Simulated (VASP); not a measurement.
# TiO₂: electron bands

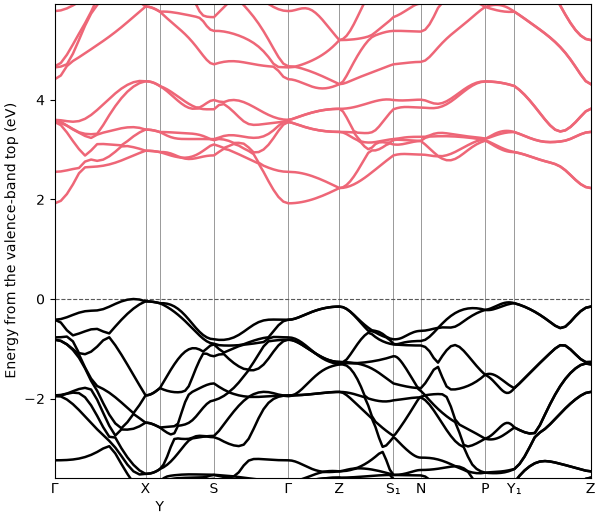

Anatase (TiO₂) in the tetragonal space group I4₁/amd, a = 3.883 Å and c = 9.762 Å. These bands were taken from a PBE calculation by VASP (7 × 7 × 7 k-points). Zero is the top of the valence band.

On the lines shown, the highest filled state is between X and Γ (about 13 % of the way from X), the lowest empty one at Γ. The gap between them is 1.92 eV and indirect; the smallest vertical gap is 2.25 eV, between Z and Γ (about 47 % of the way from Z). Gaps from PBE tend to fall short of measured ones, often by a third or more.

Measured cost: 2.5 min on 4 MPI ranks of AMD EPYC 7R43 (Zen 3), shared host (VASP, SCF and bands, PBE, TiO2, 6 atoms, k-mesh 7×7×7, cutoff 520 eV).
